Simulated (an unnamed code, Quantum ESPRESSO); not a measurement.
Two systems, one method.

**A.** SiC (Moissanite), space group P6_3mc.

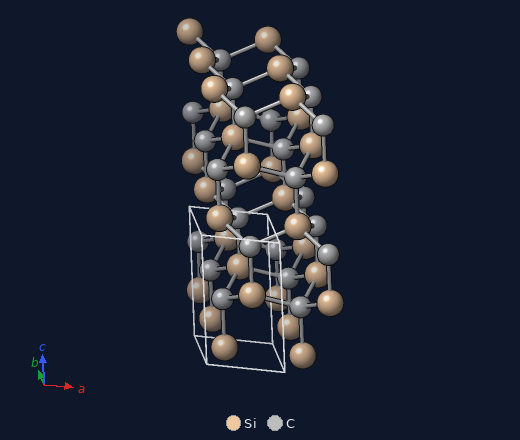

The structure (silicon light orange, carbon light grey). 2×3×2 cells are drawn. Some periodic images of atoms are drawn too.

```yaml
crystal:
  lattice:
    - [3.05379, 0.00000, 0.00000]
    - [-1.52690, 2.64466, 0.00000]
    - [0.00000, 0.00000, 5.01191]
  atoms:
    - { symbol: Si, position: [0.33333, 0.66667, 0.00460] }
    - { symbol: Si, position: [0.66667, 0.33333, 0.50460] }
    - { symbol: C, position: [0.33333, 0.66667, 0.38040] }
    - { symbol: C, position: [0.66667, 0.33333, 0.88040] }
```

Computed with the unnamed code: DFT LDA, scalar-relativistic, plane waves, PseudoDojo norm-conserving pseudopotentials. Run with cutoff 1115.67 eV, 12×12×6 k-mesh, fixed occupations.

**B.** AlN, space group P6_3mc.

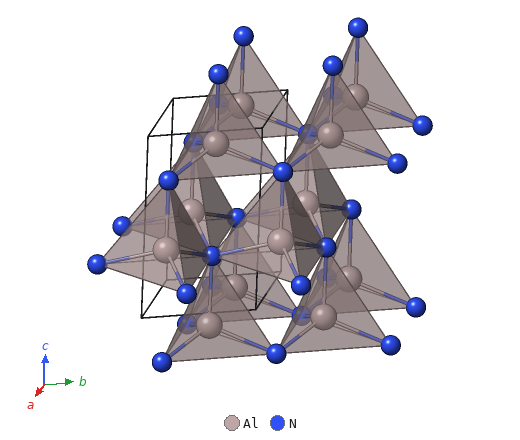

The structure (aluminium light grey, nitrogen blue). 2×2×1 cells are drawn.

```
Al N
1.0
     3.08214    0.00000    0.00000
    -1.54107    2.66921    0.00000
     0.00000    0.00000    4.93347
Al N
2 2
Cartesian
  0.0000 1.7795 -0.0048
  1.5411 0.8897 2.4619
  0.0000 1.7795 1.8795
  1.5411 0.8897 4.3463
```

Level of theory: DFT LDA, scalar-relativistic, plane waves, PseudoDojo norm-conserving pseudopotentials, in the unnamed code. Settings: cutoff 1142.88 eV, 9×9×6 k-mesh, fixed occupations.

The database entry behind the starting cell differs from later determinations by our own check (inner coordinate u about 0.002 short), so it need not match the best structure at ambient conditions.

Q: For which is the mean high-frequency dielectric tensor larger?

Screening grows as the gap shrinks, and A has the smaller gap (2.14 eV against 4.49 eV). A: 6.96, against 4.42 for B. The difference is 2.54, a factor of 1.6.

For A:

High-frequency dielectric tensor:

```
6.84 0.00 0.00
0.00 6.84 0.00
0.00 0.00 7.19
```

For B:

```
4.35 0.00 0.00
0.00 4.35 0.00
0.00 0.00 4.57
```

Wall times of the underlying runs (unnamed code, DFPT phonons and Raman tensors, LDA, 4 atoms), all on 8 threads of Intel Xeon at 2.70GHz, shared host:

| formula | k-mesh | cutoff | wall time |
| --- | --- | --- | --- |
| AlN | 9×9×6 | 1142.9 eV | 2.9 min |
| SiC | 12×12×6 | 1115.7 eV | 2.8 min |

[Host names and launcher messages were left out of these logs when they were recorded.]

[Logs are printed without paths, hosts, clocks, repeated set-up lines and the standing remarks that a program may print on its own settings, such as how far it seeks lower states.]

[Hosts, paths, dates, database ids (printed as entryN), source tags and the programs' standing remarks are cut or masked in the printed files.]

[This study's Quantum ESPRESSO runs used a patched development version (8.0dev).]
